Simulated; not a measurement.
# HfTi: what the fields show

The calculation's input:

```
crystal:
  lattice:
    - [3.086149374, 0.0, 0.0]
    - [-1.543074687, 2.6726837578, 0.0]
    - [0.0, 0.0, 4.8292610226]
  atoms:
    - { symbol: Hf, position: [0.6666666667, 0.3333333333, 0.5] }
    - { symbol: Ti, position: [0.3333333333, 0.6666666667, 0.0] }
basis:
  ecutwfc: 500
  ecutrho_ratio: 4
kpoints:
  mp_grid: { grid: [12, 12, 8] }
hamiltonian:
  xc: r2scan
scf:
  occupations: { method: gaussian, width: 0.05 }
output:
  forces: true
  stress: true
  eigenvalues: true
  eigenstates:
    nscf_kmesh: { grid: [22, 22, 12] }
    de_dk: true
    e_range: [-2.5, 2.5]
  write_density: true
  write_potential: true
  elf: true
  volumetric_format: npy
```

Launched as:

```sh
dft run input.yaml --threads 4 --pin off --max-ram 9216MiB --backend cpu --events-out ev --progress --plain --runs-dir out
```

Below, planes, directions and counts refer to the conventional cell (a = 3.09 Å, b = 3.09 Å, c = 4.83 Å, α = 90.00°, β = 90.00°, γ = 120.00°).

Space group P-6m2; a structure from a database of computed crystals, not necessarily the ambient phase; started from the HfTi prototype, which need not be the ambient phase; computed without spin polarisation.

Level of theory: DFT r2SCAN, scalar-relativistic, plane waves, PAW.

In a PAW calculation such maps are meaningful between the atoms, not at the nuclei.

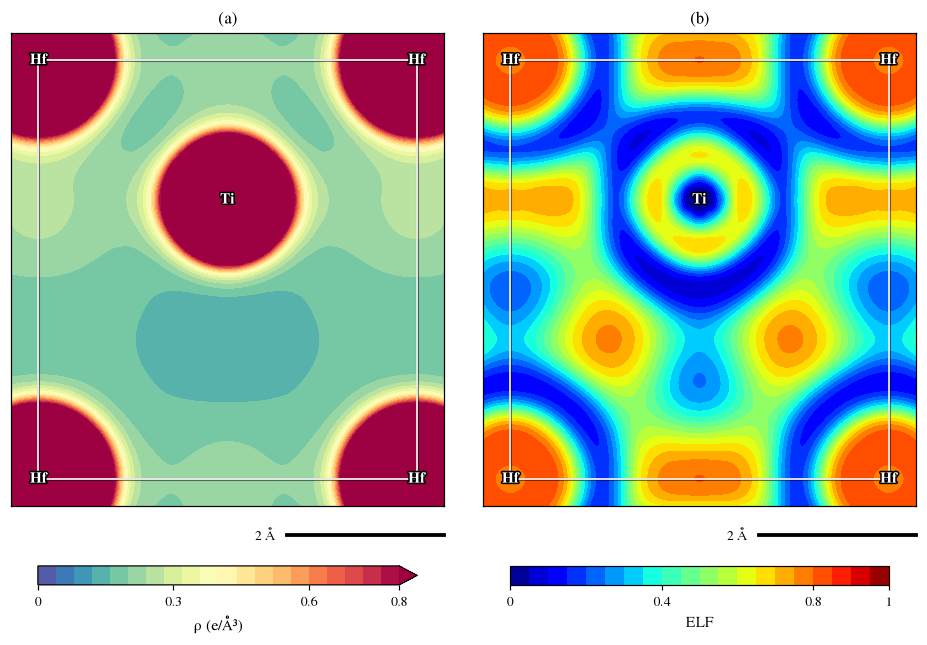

Figure 1. (a) valence electron density; (b) electron localisation function on the (110) plane of the conventional cell.

> Interpret the plot.

- The plane passes through Hf and Ti nuclei.
- Hf–Ti (3.00 Å): ρ is about 0.19 e/Å³ halfway; the ELF is about 0.20 at the midpoint (no localised pair shows between them).
- Between the atoms the lowest density in this plane is 0.13 e/Å³.
- The ELF has a maximum of about 0.80 in the space between the atoms, on no atom or two-centre bond.
- The features right at Hf and Ti lie inside the PAW spheres, where the map follows smoothed inner orbitals and isn't to be read closely.

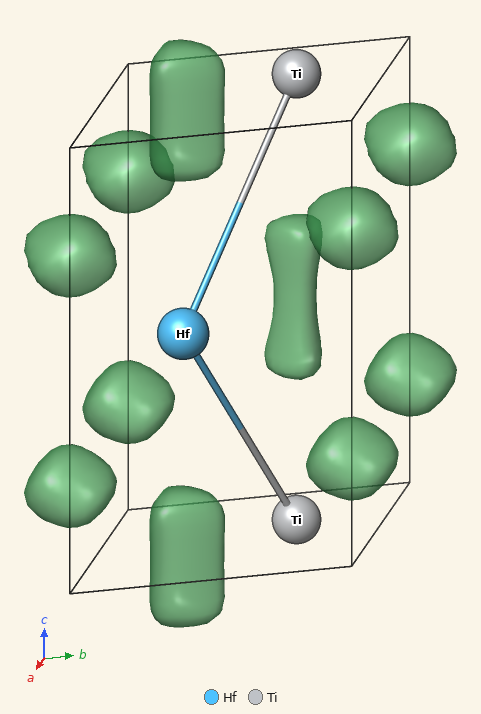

Figure 2. Isosurface of the electron localisation function at 0.65 (green), seen at an oblique angle. Core shells and regions of very low density are left out. Sticks mark near contacts.

> What do the ELF domains correspond to?

The surface consists of four pockets between the atoms, centred on no nucleus (multi-centre or interstitial), counted in one cell of 2 atoms. Any copies at cell faces, edges or corners count once. Along the contacts the grid gives the following. Hf–Hf (3.09 Å): the ELF is about 0.25 at the midpoint: no shared electron pair shows on this line.

> Does the calculation give a band gap?

It is gapless in this calculation (a metal or semimetal).

Timing: the r2SCAN single point behind this (2 atoms in its input) took 15 s of wall time on 4 threads of Arm Neoverse V2, with a peak memory of 0.6 GiB. The host was shared with other jobs. The program was a development build.
